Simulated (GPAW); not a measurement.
# The Se K absorption edge of SnSe₂: what the core hole does

SnSe₂, trigonal, space group P3̄m1 (No. 164), with a = 3.811 Å and c = 6.136 Å. The nearest neighbours of the Se atom in question are three Sn at 2.68 Å. The Se K edge was computed with LDA in GPAW, from dipole transitions into the empty bands. The lines are broadened by a Gaussian of 2.33 eV full width that widens to 3.5 eV at 25 eV.

Both curves are for the same site and scaled to the same mean over the first 20 eV, so a change of the whole doesn't show. Each counts energy from its own lowest empty level.

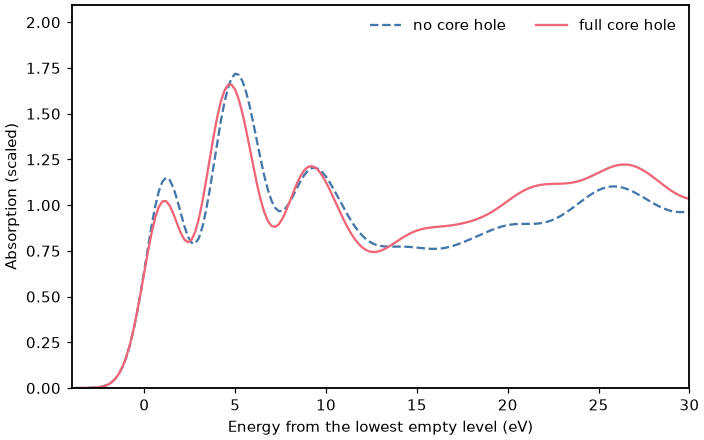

Point by point the curves differ by up to 14 % of the greatest height. A strong maximum moves from 5.1 to 4.7 eV. Only 6.6 Å part a hole from its images, so a larger cell could change the shape somewhat.

What the underlying runs cost (GPAW, LDA, SnSe2, cutoff 430 eV), all on 4 MPI ranks of Intel Xeon Platinum 8559C (Emerald Rapids), shared host:

| run | atoms | k-mesh | spectrum's k-mesh | empty bands | core hole | wall time |
| --- | --- | --- | --- | --- | --- | --- |
| SCF | 3 | 8×8×4 | – | – | – | 9.2 s |
| core-level spectrum | 3 | 8×8×4 | 6×6×3 | 49 | – | 13 s |
| core-level spectrum | 9 | 4×4×4 | 4×4×4 | 140 | FCH | 1.8 min |
